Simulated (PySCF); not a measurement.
# B2PLYP/def2-TZVPP run of KBr (SMILES [K][Br])

Aim: the energy change on altering one bond length of KBr at B2PLYP/def2-TZVPP, from 2 runs. Input form: a Python script.

Program for the calculation: PySCF 2.14.0.

4 further runs of the same task are left out: 4 set aside as unsound or not needed. Runs told in other sessions of the task aren't counted.

## Step 1: The molecule

KBr: 2 atoms, total charge 0, spin state singlet. SMILES: `[K][Br]`. Geometry: relaxed at PBE0-D4/def2-TZVP.

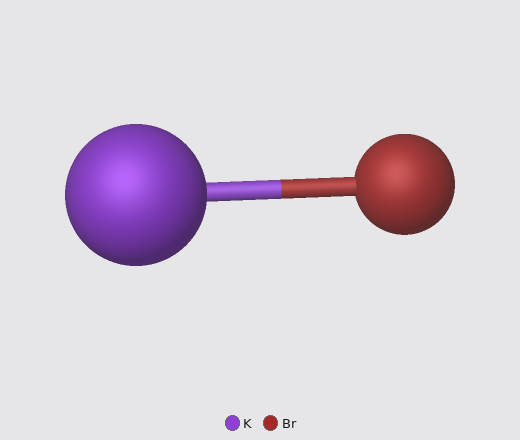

The structure, seen from a chosen angle (potassium purple, bromine red).

## Step 2: The energy at B2PLYP/def2-TZVPP

The input, run.py:

```python
from pyscf import gto, dft, mp

mol = gto.Mole()
mol.atom = '''
K      2.318694    -0.868707     1.159158
Br    -2.262947     0.754946    -1.151410
'''
mol.unit = 'bohr'
mol.verbose = 4
mol.basis = 'def2-tzvpp'
mol.charge = 0
mol.max_memory = 1860
mol.build()

calc0 = dft.RKS(mol, xc='0.53*HF + 0.47*B88, 0.73*LYP')
calc0.grids.level = 5
calc0.conv_tol = 1e-10
calc0.kernel()
if not calc0.converged:
    calc0 = calc0.newton().run(calc0.mo_coeff, calc0.mo_occ)

pt = mp.MP2(calc0, frozen=14).run()
etot = calc0.e_tot + 0.27 * pt.e_corr
print('PT2 part  %.8f' % (0.27 * pt.e_corr))
print('E = %.10f Eh' % etot)
```

Started as:

```sh
$ OMP_NUM_THREADS=1 python run.py
```

The program printed:

```text
PySCF version 2.14.0

[INPUT] num. atoms = 2
[INPUT] num. electrons = 54
[INPUT] charge = 0
[INPUT] spin (= nelec alpha-beta = 2S) = 0
[INPUT] symmetry False subgroup None
[INPUT] Mole.unit = bohr
[INPUT] Symbol           X                Y                Z      unit          X                Y                Z       unit  Magmom
[INPUT]  1 K      1.227000023897  -0.459699947367   0.613399997456 AA    2.318694000000  -0.868707000000   1.159158000000 Bohr   0.0
[INPUT]  2 Br    -1.197499981920   0.399500218675  -0.609299932425 AA   -2.262947000000   0.754946000000  -1.151410000000 Bohr   0.0

nuclear repulsion = 123.558983004034
number of shells = 29
number of NR pGTOs = 168
number of NR cGTOs = 81
basis = def2-tzvpp
ecp = {}

******** <class 'pyscf.dft.rks.RKS'> ********
method = RKS
initial guess = minao
damping factor = 0
level_shift factor = 0
DIIS = <class 'pyscf.scf.diis.CDIIS'>
diis_start_cycle = 1
diis_space = 8
diis_damp = 0
SCF conv_tol = 1e-10
SCF conv_tol_grad = None
SCF max_cycles = 50
direct_scf = True
direct_scf_tol = 1e-13
XC library pyscf.dft.libxc version 7.0.0
    S. Lehtola, C. Steigemann, M. J.T. Oliveira, and M. A.L. Marques.,  SoftwareX 7, 1–5 (2018)
XC functionals = 0.53*HF + 0.47*B88, 0.73*LYP
    A. D. Becke.,  Phys. Rev. A 38, 3098 (1988)
    C. Lee, W. Yang, and R. G. Parr.,  Phys. Rev. B 37, 785 (1988)
    B. Miehlich, A. Savin, H. Stoll, and H. Preuss.,  Chem. Phys. Lett. 157, 200 (1989)
radial grids:
    Treutler-Ahlrichs [JCP 102, 346 (1995); DOI:10.1063/1.469408] (M4) radial grids

becke partition: Becke, JCP 88, 2547 (1988); DOI:10.1063/1.454033
pruning grids: <function nwchem_prune>
grids dens level: 5
symmetrized grids: False
atomic radii adjust function: <function treutler_atomic_radii_adjust>
small_rho_cutoff = 0
Set gradient conv threshold to 1e-05
Initial guess from minao.
tot grids = 87888
init E= -3172.2615407034
  HOMO = -0.36513568026161  LUMO = -0.0645178005383134  gap/eV = 8.18023
cycle= 1 E= -3173.46073896798  delta_E= -1.2  |g|= 0.276  |ddm|= 1.13
  HOMO = -0.18146111895565  LUMO = -0.0444312207999191  gap/eV = 3.72877
cycle= 2 E= -3173.48102425053  delta_E= -0.0203  |g|= 0.187  |ddm|= 0.704
  HOMO = -0.24692208044522  LUMO = -0.038910725782908  gap/eV = 5.66028
cycle= 3 E= -3173.49109578741  delta_E= -0.0101  |g|= 0.0567  |ddm|= 0.258
  HOMO = -0.246654843449696  LUMO = -0.0380511506220689  gap/eV = 5.67640
cycle= 4 E= -3173.49129497454  delta_E= -0.000199  |g|= 0.00253  |ddm|= 0.0228
  HOMO = -0.247840857981422  LUMO = -0.0374194769769165  gap/eV = 5.72586
cycle= 5 E= -3173.49129836332  delta_E= -3.39e-06  |g|= 0.000402  |ddm|= 0.00617
  HOMO = -0.247764463189332  LUMO = -0.0373563100278558  gap/eV = 5.72550
cycle= 6 E= -3173.49129847563  delta_E= -1.12e-07  |g|= 0.000137  |ddm|= 0.00106
  HOMO = -0.247746774817452  LUMO = -0.037349665672485  gap/eV = 5.72520
cycle= 7 E= -3173.49129848679  delta_E= -1.12e-08  |g|= 2.69e-05  |ddm|= 0.00035
  HOMO = -0.247740232061563  LUMO = -0.0373484192321811  gap/eV = 5.72505
cycle= 8 E= -3173.49129848746  delta_E= -6.72e-10  |g|= 1.01e-05  |ddm|= 9.31e-05
  HOMO = -0.247738771653873  LUMO = -0.037347562744392  gap/eV = 5.72504
cycle= 9 E= -3173.49129848752  delta_E= -6.64e-11  |g|= 1.29e-06  |ddm|= 2.39e-05
  HOMO = -0.247739012168147  LUMO = -0.0373476671663848  gap/eV = 5.72504
Extra cycle  E= -3173.49129848754  delta_E= -2e-11  |g|= 7.6e-07  |ddm|= 5.03e-06
converged SCF energy = -3173.49129848754

******** <class 'pyscf.mp.mp2.RMP2'> ********
nocc = 13, nmo = 67
frozen orbitals 14
E(RMP2) = -3174.00946208058  E_corr = -0.518163593038271
E(SCS-RMP2) = -3173.97870314348  E_corr = -0.487404655933832
E_corr(same-spin) = -0.155067295052416
E_corr(oppo-spin) = -0.363096297985855
PT2 part  -0.13990417
E = -3173.6312026577 Eh
```

Run time: 6.9 s. Hardware: 1 thread of Arm Neoverse V1, shared host; peak memory 0.38 GiB.

## Step 3: The distorted shape

The input, geometry.xyz:

```xyz
2
BrK
K      1.590706    -0.588591     0.796821
Br    -1.197500     0.399500    -0.609300
```

The input, input.py:

```python
from pyscf import gto, dft, mp

mol = gto.Mole()
mol.atom = 'geometry.xyz'
mol.verbose = 4
mol.basis = 'def2-tzvpp'
mol.charge = 0
mol.max_memory = 1860
mol.build()

myscf = dft.RKS(mol)
myscf.xc = '0.53*HF + 0.47*B88, 0.73*LYP'
myscf.grids.level = 5
myscf.conv_tol = 1e-10
myscf.kernel()
if not myscf.converged:
    myscf = myscf.newton().run(myscf.mo_coeff, myscf.mo_occ)

pt = mp.MP2(myscf, frozen=14).run()
energy = myscf.e_tot + 0.27 * pt.e_corr
print('PT2 part  %.8f' % (0.27 * pt.e_corr))
print('E = %.10f Eh' % energy)
```

Started as:

```sh
$ OMP_NUM_THREADS=1 python input.py
```

The program printed:

```text
PySCF version 2.14.0

[INPUT] num. atoms = 2
[INPUT] num. electrons = 54
[INPUT] charge = 0
[INPUT] spin (= nelec alpha-beta = 2S) = 0
[INPUT] symmetry False subgroup None
[INPUT] Mole.unit = angstrom
[INPUT] Symbol           X                Y                Z      unit          X                Y                Z       unit  Magmom
[INPUT]  1 K      1.590706000000  -0.588591000000   0.796821000000 AA    3.005998684702  -1.112275789384   1.505773460302 Bohr   0.0
[INPUT]  2 Br    -1.197500000000   0.399500000000  -0.609300000000 AA   -2.262947034167   0.754945586764  -1.151410127697 Bohr   0.0

nuclear repulsion = 107.441394982924
number of shells = 29
number of NR pGTOs = 168
number of NR cGTOs = 81
basis = def2-tzvpp
ecp = {}

******** <class 'pyscf.dft.rks.RKS'> ********
method = RKS
initial guess = minao
damping factor = 0
level_shift factor = 0
DIIS = <class 'pyscf.scf.diis.CDIIS'>
diis_start_cycle = 1
diis_space = 8
diis_damp = 0
SCF conv_tol = 1e-10
SCF conv_tol_grad = None
SCF max_cycles = 50
direct_scf = True
direct_scf_tol = 1e-13
XC library pyscf.dft.libxc version 7.0.0
    S. Lehtola, C. Steigemann, M. J.T. Oliveira, and M. A.L. Marques.,  SoftwareX 7, 1–5 (2018)
XC functionals = 0.53*HF + 0.47*B88, 0.73*LYP
    A. D. Becke.,  Phys. Rev. A 38, 3098 (1988)
    C. Lee, W. Yang, and R. G. Parr.,  Phys. Rev. B 37, 785 (1988)
    B. Miehlich, A. Savin, H. Stoll, and H. Preuss.,  Chem. Phys. Lett. 157, 200 (1989)
radial grids:
    Treutler-Ahlrichs [JCP 102, 346 (1995); DOI:10.1063/1.469408] (M4) radial grids

becke partition: Becke, JCP 88, 2547 (1988); DOI:10.1063/1.454033
pruning grids: <function nwchem_prune>
grids dens level: 5
symmetrized grids: False
atomic radii adjust function: <function treutler_atomic_radii_adjust>
small_rho_cutoff = 0
Set gradient conv threshold to 1e-05
Initial guess from minao.
tot grids = 87888
init E= -3172.21175308559
  HOMO = -0.356148822997867  LUMO = -0.0674174707525239  gap/eV = 7.85678
cycle= 1 E= -3173.4511003665  delta_E= -1.24  |g|= 0.274  |ddm|= 1.09
  HOMO = -0.161805771930339  LUMO = -0.0555485028471665  gap/eV = 2.89141
cycle= 2 E= -3173.47132316963  delta_E= -0.0202  |g|= 0.199  |ddm|= 0.763
  HOMO = -0.229265373043246  LUMO = -0.0495350964309811  gap/eV = 4.89071
cycle= 3 E= -3173.48310748259  delta_E= -0.0118  |g|= 0.0579  |ddm|= 0.284
  HOMO = -0.229737496268001  LUMO = -0.0485480163213525  gap/eV = 4.93042
cycle= 4 E= -3173.48331706834  delta_E= -0.00021  |g|= 0.00305  |ddm|= 0.0239
  HOMO = -0.231285112306143  LUMO = -0.0477576458918127  gap/eV = 4.99404
cycle= 5 E= -3173.48332185824  delta_E= -4.79e-06  |g|= 0.000338  |ddm|= 0.00775
  HOMO = -0.231281381103703  LUMO = -0.0476372341345783  gap/eV = 4.99721
cycle= 6 E= -3173.48332196846  delta_E= -1.1e-07  |g|= 0.000139  |ddm|= 0.00134
  HOMO = -0.231277725629912  LUMO = -0.0476362279560849  gap/eV = 4.99714
cycle= 7 E= -3173.48332197578  delta_E= -7.32e-09  |g|= 2.66e-05  |ddm|= 0.00022
  HOMO = -0.231270686572982  LUMO = -0.0476339094071063  gap/eV = 4.99701
cycle= 8 E= -3173.48332197616  delta_E= -3.79e-10  |g|= 7.14e-06  |ddm|= 7.02e-05
  HOMO = -0.231269417965785  LUMO = -0.0476334727218548  gap/eV = 4.99699
cycle= 9 E= -3173.48332197617  delta_E= -1.27e-11  |g|= 7.41e-07  |ddm|= 1.45e-05
  HOMO = -0.231269343914195  LUMO = -0.0476333962916744  gap/eV = 4.99699
Extra cycle  E= -3173.4833219762  delta_E= -2.46e-11  |g|= 4.3e-07  |ddm|= 3.46e-06
converged SCF energy = -3173.4833219762

******** <class 'pyscf.mp.mp2.RMP2'> ********
nocc = 13, nmo = 67
frozen orbitals 14
E(RMP2) = -3173.99858253361  E_corr = -0.51526055741468
E(SCS-RMP2) = -3173.96857579202  E_corr = -0.485253815824612
E_corr(same-spin) = -0.153529445853466
E_corr(oppo-spin) = -0.361731111561214
PT2 part  -0.13912035
E = -3173.6224423267 Eh
```

Run time: 6.9 s. Hardware: 1 thread of Arm Neoverse V1, shared host; peak memory 0.38 GiB.

## Step 4: Results

At B2PLYP/def2-TZVPP, 14 core orbitals frozen:

```
                                                          quantity           value
                                         first shape: total energy  -3173.63120 Eh
                             first shape: dipole moment (SCF part)         10.81 D
                    first shape: HOMO energy (SCF part's orbitals)        -6.74 eV
                    first shape: LUMO energy (SCF part's orbitals)        -1.02 eV
                  first shape: HOMO–LUMO gap (SCF part's orbitals)         5.73 eV
                                     distorted shape: total energy  -3173.62244 Eh
                         distorted shape: dipole moment (SCF part)         12.86 D
                distorted shape: HOMO energy (SCF part's orbitals)        -6.29 eV
                distorted shape: LUMO energy (SCF part's orbitals)        -1.30 eV
              distorted shape: HOMO–LUMO gap (SCF part's orbitals)         5.00 eV
energy change with the K1–Br2 bond stretched from 2.848 to 3.275 Å        0.238 eV
```

With the K1–Br2 bond stretched from 2.848 to 3.275 Å the energy rises by 0.24 eV (5.5 kcal/mol). The first shape isn't relaxed at this level, so the change isn't measured from a minimum.
